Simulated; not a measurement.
# The substitutional impurity As_O in ZnP2O6 (C2/c) at charge 0, part 2 of 2

Aim: the structure, spin and electronic states of As_O in ZnP2O6 (C2/c) with charge 0. The model is a cell of 72 host atoms with 1 O taken out and 1 As put in.

Plane-wave PAW DFT, PBEsol; relaxation and single points of a defect supercell.

So far: Set-up; Geometry, PBEsol.

## Step 3: Levels and charges at this geometry

Level of this step: plane-wave PAW DFT, PBEsol; single point of a neutral defect supercell on the structure relaxed with PBEsol.

The relaxed structure is kept and the sampling changed to a 2×2×2 shifted mesh. This run also reports how far each state near the gap is spread, and the spin density at the nuclei.

The sampling is now a 2×2×2 shifted mesh.

Input file q0_M1.point/input.yaml:

```yaml
crystal:
  checkpoint: "../q0_M1.relax.run"
  host: checkpoint
basis:
  ecutwfc: 420
  xc_grid: 2
hamiltonian:
  xc: pbesol
kpoints:
  mp_grid: { grid: [2, 2, 2], shift: [0.5, 0.5, 0.5] }
magnetization:
  spin_polarized: true
  initial_magnetization: 1
  spin_locking: { lock_magnetization: hard }
scf:
  occupations: { method: fermi_dirac, width: 0.01 }
  max_iter: 60
output:
  forces: true
  eigenvalues: true
  charged_corrections:
    epsilon: [2.92, 3.0, 2.95]
    static_epsilon: [[6.07, 0.0, -0.33], [0.0, 7.97, 0.0], [-0.33, 0.0, 7.91]]
    defect_position: [0.350776, 0.45668, 0.392923]
  eigenstates: { localisation: true }
  populations: true
  efg: {}
  band_densities: [{ bands: [v1, v1] }, { bands: [c1, c1] }]
  write_density: true
  write_potential: true
  volumetric_format: npy
checkpoint:
  read: "../q0_M1.relax.run"
  write: "../q0_M1.point.run"
  compress: false
  write_wavefunctions: false
  write_every: 100000
```

Command:

```console
> dft run input.yaml --threads 4 --pin off --max-ram 7536MiB --backend cpu --events-out ev --progress --plain --runs-dir out
```

Numbers of over 12 decimals in the logs are rounded to 6 here.

The program printed:

```text
[...]
crystal.checkpoint: the structure is that of <dir>, a `relax` run, at its step 16: its result, under pbesol at a charge of 0 e; 72 atoms read, 0 with a starting moment; crystal.structure_sha256 for this input is
[...]
Crystal: 72 atoms, lattice volume = 823.122 Å³
Basis set: ecut = 420 eV, 16069 PW (Γ), exchange–correlation on 144×128×180 points (8 copies of the dense FFT grid, shifted against one another)
Bands: 309, of which v1, the nominal top of the filled ones, is band 237 counted from 1 (236 counted from 0)
Symmetry: 1 space group operations
[...]
k-points: 4 of 8 (time reversal used)
[...]
Stability of the state it starts from, as read at its close in the collinear treatment: not read negative (Ritz values of 1 − χ₀K, real part plus size of imaginary part, from 1.1 to 1.2, by its mixing steps under no symmetry); [...]
Starting moments: Σ|m| = 1 μB on 72 of 72 sites; this step starts from the density that it was given
[...]
iter 1 solved again at ethr=2.59e-7 eV; its pass at ethr=3.10e-3 eV (dr2=1.22e-3 eV) is discarded
[...]
SCF iter   6: F=-69284.214596 eV  HF=-69284.214596 eV  |F-HF|=4.77e-9  |Δ(HF+E_count)|=  7.28e-11  Δρ=7.39e-7 (↑7.36e-7 ↓7.39e-7)  dr2=1.73e-8  dr2_m=2.38e-10  M=1.000 μB ∫|m|=1.073 μB  ethr=2.11e-11  ⟨swp⟩=10.8  Hψ=15224  notcnv=0
SCF 1 converged in 6 iterations: F = -69284.214596 eV  dr2 = 1.73e-8
[...]
SCF converged after 6 iterations
[...]
Magnetization: 1.0000 μB (237.0000 up, 236.0000 down)
Absolute magnetization: 1.0722 μB (∫|ρ↑−ρ↓|, with the PAW one-centre terms)
[...]
Per-site moments (μB) at R_I (Å): [(0.000209436, 0.819655), (9.048677408541166e-5, 0.827496), (9.451845204692742e-5, 0.821625), [... 69 left out ...]
Free energy (F): -69284.214596 eV
[...]
Internal energy: -69284.214596 eV  (E = F + TS)
E sigma→0 (E₀):  -69284.214596 eV
Fermi energy:    7.311308 (↑ 8.350451, ↓ 7.226832) eV
[...]
--- Forces (eV/Å), atoms counted from 1 ---
  atom   1  Zn    -0.00550744    -0.00015101     0.00022372
  atom   2  Zn     0.00051760     0.00145457    -0.00523189
  [... 3 atoms left out ...]
  atom   6  Zn     0.00290591     0.00542784     0.00148582
  [... 10 atoms left out ...]
  atom  17  P      0.00459999     0.01598134    -0.02323031
  [... 8 atoms left out ...]
  atom  26  O      0.00212272     0.00564604    -0.00157104
  [... 6 atoms left out ...]
  atom  33  As    -0.00869314     0.00041051    -0.00018687
  [... 8 atoms left out ...]
  atom  42  O     -0.00566734     0.00097414     0.00111967
  [... 6 atoms left out ...]
  atom  49  O      0.00851867     0.00178891     0.00635264
  [... 8 atoms left out ...]
  atom  58  O      0.00104439     0.00015527     0.00628588
  [... 2 atoms left out ...]
  atom  61  O     -0.00663243    -0.01197793     0.01958832
  [... 6 atoms left out ...]
  atom  68  O      0.02793338    -0.01230970    -0.00359101
  atom  69  O     -0.00524203    -0.00786832    -0.00645099
  [... 3 atoms left out ...]
  max |Σ_I F_I| component: 3.51e-5 eV/Å
--- PAW observables at the nuclei: V_zz in 10²¹ V/m², potentials from the cell's mean, atoms counted from 1 ---
  [... 10 lines on atoms farther from the defect left out ...]
  atom   6  Zn V_zz =    -5.564683   η = 0.9246   by run symmetry: allowed
            electrostatic potential = -3942.315847 V   contact ρ = 166257.684485 e/Å³   contact ρ_s (e/Å³): all electrons -0.741281, valence -0.715658
  [... 20 lines on atoms farther from the defect left out ...]
  atom  17  P  V_zz =   -10.397580   η = 0.2455   by run symmetry: allowed
[...]
atom  26  O  V_zz =    +9.689362   η = 0.1606   by run symmetry: allowed
[...]
atom  33  As V_zz =   -35.635276   η = 0.0655   by run symmetry: allowed
[...]
atom  42  O  V_zz =    +9.006658   η = 0.5109   by run symmetry: allowed
[...]
atom  49  O  V_zz =   +13.466042   η = 0.3623   by run symmetry: allowed
[...]
atom  58  O  V_zz =   +14.139372   η = 0.2913   by run symmetry: allowed
[...]
atom  61  O  V_zz =   +12.673254   η = 0.5255   by run symmetry: allowed
[...]
atom  68  O  V_zz =    +9.219937   η = 0.3966   by run symmetry: allowed
[...]
atom  69  O  V_zz =    +8.831653   η = 0.5721   by run symmetry: allowed
[...]
--- Band table (eV; the first three rows and the last of 8) ---
[...]
[... further k-points left out ...]
--- Löwdin populations: 72 sites ---
  site symbol       q [e]    m [muB]
     0     Zn     10.4797     0.0002
     1     Zn     10.4826     0.0001
  [... 3 atoms left out ...]
     5     Zn     10.5916    -0.0034
  [... 10 atoms left out ...]
    16      P      3.3260     0.0383
  [... 8 atoms left out ...]
    25      O      6.8739     0.0005
  [... 6 atoms left out ...]
    32     As     15.3105     0.7911
  [... 8 atoms left out ...]
    41      O      6.8980    -0.0008
  [... 6 atoms left out ...]
    48      O      6.7087     0.0090
  [... 8 atoms left out ...]
    57      O      6.7227     0.0008
  [... 2 atoms left out ...]
    60      O      6.7156     0.0119
  [... 6 atoms left out ...]
    67      O      6.8839     0.0070
    68      O      6.8770     0.0148
  [... 3 atoms left out ...]
  spilling = 0.014975 (of n_electrons = 473.000000)
--- Band densities, each state counted as filled ---
  window                                       electrons  max residual (eV)  cut levels
  bands: [v1, v1]                    1.000000 + 1.000000             3.5e-4           0
  bands: [c1, c1]                    1.000000 + 1.000000             1.9e-4           0
```

Wall time 3.7 min (4 threads of Arm Neoverse V1, shared host); peak memory 5.1 GiB.

The column dr2 measures how far the density is from self-consistency, as an energy; F and HF (Harris–Foulkes) agree once it is small.

Under PBEsol at a 2×2×2 shifted mesh the largest force component on this structure is 0.03 eV/Å.

From eigenstates.tsv, first k-point; energies on the run's zero. The participation number counts the atoms that a state is spread over, of 72; bands count from 0.

```csv
spin,band,energy (eV),occupation,participation,largest share on,share
down,230,4.454,1.00,36.7,O28,0.06
down,231,4.486,1.00,25.8,O35,0.10
down,232,4.529,1.00,31.8,O68,0.08
down,233,4.540,1.00,38.4,O47,0.05
down,234,5.092,1.00,9.2,As33,0.23
down,235,6.650,1.00,3.8,As33,0.47
down,236,7.819,0.00,2.9,As33,0.57
down,237,9.887,0.00,63.6,Zn2,0.04
down,238,10.834,0.00,12.9,P17,0.21
down,239,11.032,0.00,38.4,P17,0.08
down,240,11.153,0.00,46.3,Zn1,0.06
up,231,4.482,1.00,26.7,O35,0.10
up,232,4.520,1.00,32.7,O68,0.08
up,233,4.533,1.00,38.3,O47,0.06
up,234,4.957,1.00,10.4,As33,0.21
up,235,6.460,1.00,3.7,As33,0.48
up,236,6.819,1.00,2.9,As33,0.58
up,237,9.874,0.00,63.8,Zn2,0.04
up,238,10.768,0.00,11.0,P17,0.22
up,239,10.937,0.00,27.8,P17,0.13
up,240,11.135,0.00,47.1,Zn2,0.07
up,241,11.213,0.00,53.0,Zn3,0.05
```

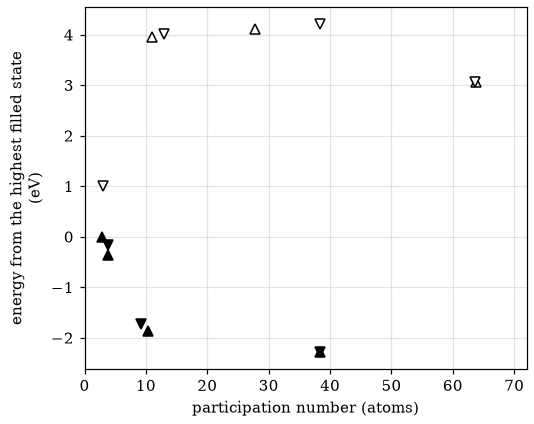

States next to the filling edge at the first k-point: energy against spread. Filled marks are occupied, open marks empty; triangles up and down are the spins.

Under PBEsol at the first k-point of a 2×2×2 shifted mesh, the highest filled state is spin up, spread over 3 of 72 atoms, and the lowest empty one, 1.00 eV above it, is spin down, spread over 3 of 72 atoms.

Valence electrons by atom (Löwdin), nearest atoms first, with the excess over far atoms of the same element, which can also hold differences between inequivalent host sites (the log counts sites from 0):

```csv
atom,distance from the centre (Å),electrons,excess
As33,1.11,15.310,-
P17,1.73,3.326,0.495
Zn6,2.09,10.592,0.110
O49,2.59,6.709,-0.134
O69,2.67,6.877,0.035
O42,2.95,6.898,0.056
O26,3.01,6.874,0.032
O61,3.01,6.716,-0.127
```

The largest moments in the atoms' spheres: As33 0.25, O43 0.04, O27 0.02, O53 0.01, O61 0.01, O69 0.01 μB.

Contact couplings A = (2/3) μ0 ge μB gN μN ρs / (2S h), for each element's most abundant magnetic isotope:

```csv
atom,isotope,distance from the centre (Å),contact spin density (e/Å³),A (MHz)
P17,31P,1.73,-0.272,-73.0
Zn6,67Zn,2.09,-0.741,-30.8
P15,31P,4.05,0.0978,26.2
O43,17O,3.20,0.277,-24.8
As33,75As,1.11,-0.216,-24.6
O49,17O,2.59,0.265,-23.8
O53,17O,3.45,0.244,-22.0
O27,17O,3.11,0.215,-19.3
O61,17O,3.01,0.135,-12.1
P11,31P,3.30,-0.0442,-11.9
```

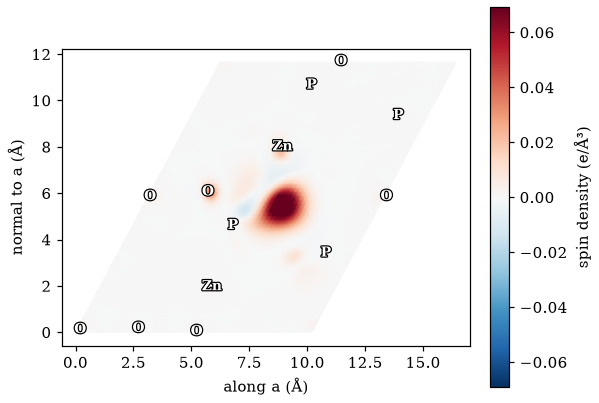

Spin density in the ac plane at fractional y = 0.457, through the centre, with atoms of Zn and P and O within 0.45 Å of it.

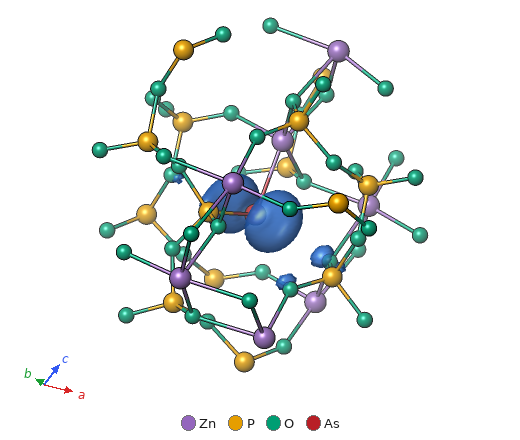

Surfaces of spin density = ±0.046 e/Å³, which hold about 50 % of the integral of its size. The two colours are the two signs. Atoms within 5.5 Å of the centre are drawn.

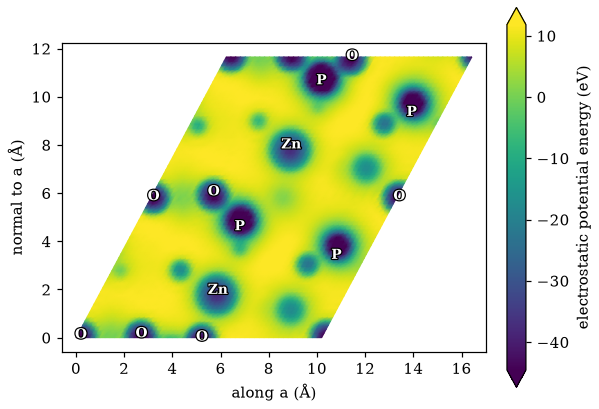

Electrostatic potential energy in the ac plane at fractional y = 0.457, through the centre, with atoms of Zn and P and O within 0.45 Å of it. With pseudopotentials it is smooth inside the atoms' cores, unlike the true potential.

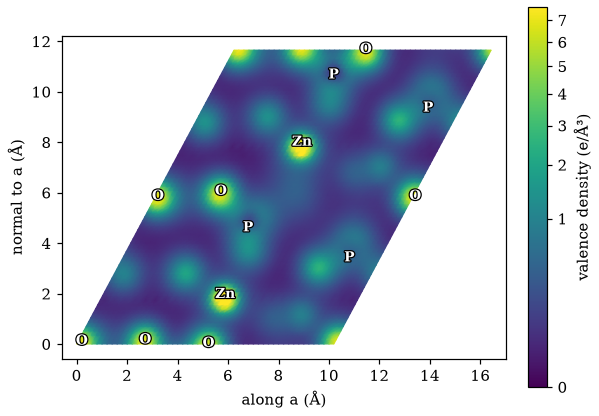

Valence density in the ac plane at fractional y = 0.457, through the centre, with atoms of Zn and P and O within 0.45 Å of it. It is the smooth field of the valence electrons, not physical close to the nuclei. The colour scale is stretched toward low values.

## Step 4: Results

- charge: 0
- total moment: 1.00 μB, locked in the input
- energy gained in the first finished relaxation of this state as set up: 14.51 eV, from the randomly displaced start
- largest displacement from the ideal sites: 1.12 Å
- neighbours of As33: P 2.18, Zn 2.34, O 2.63, O 2.70, O 2.86, O 3.04, O 3.05 Å
- move of As33 off its site: 1.12 Å
- highest filled state at the first k-point: spin up, spread over 3 of 72 atoms
- lowest empty state at the first k-point: 1.00 eV above it, spin down, spread over 3 of 72 atoms
- largest contact hyperfine coupling: -73 MHz (31P, P17)

At charge 0 the cell relaxes by 14.51 eV from its start (a figure that depends in part on that start) in its first finished relaxation; after the last one (PBEsol) atoms stand up to 1.12 Å from the ideal sites; at the first k-point the highest filled state is spread over 3 of 72 atoms and the lowest empty one lies 1.00 eV above it. The energy fell by 14.514 eV from the randomly displaced start; against the sites as typed, As33 ends farthest off, by 1.12 Å, once the mean shift is taken out. As33 ends 1.11 Å from where it was put, so the defect's name tells the start alone. Keep in mind: PBEsol makes the gap too small and tends to spread out bound carriers.

[Logs are printed without paths, hosts, clocks, repeated set-up lines and the standing remarks that a program may print on its own settings, such as how far it seeks lower states.]

[Hosts, paths, dates, database ids (printed as entryN), source tags and the programs' standing remarks are cut or masked in the printed files.]

[A defect's name tells the site on which it was built; relaxed atoms can leave that site.]

[For some hosts the program warned that the k-mesh of the response run may be too coarse for force constants and the static dielectric constant; such warnings are not shown here.]
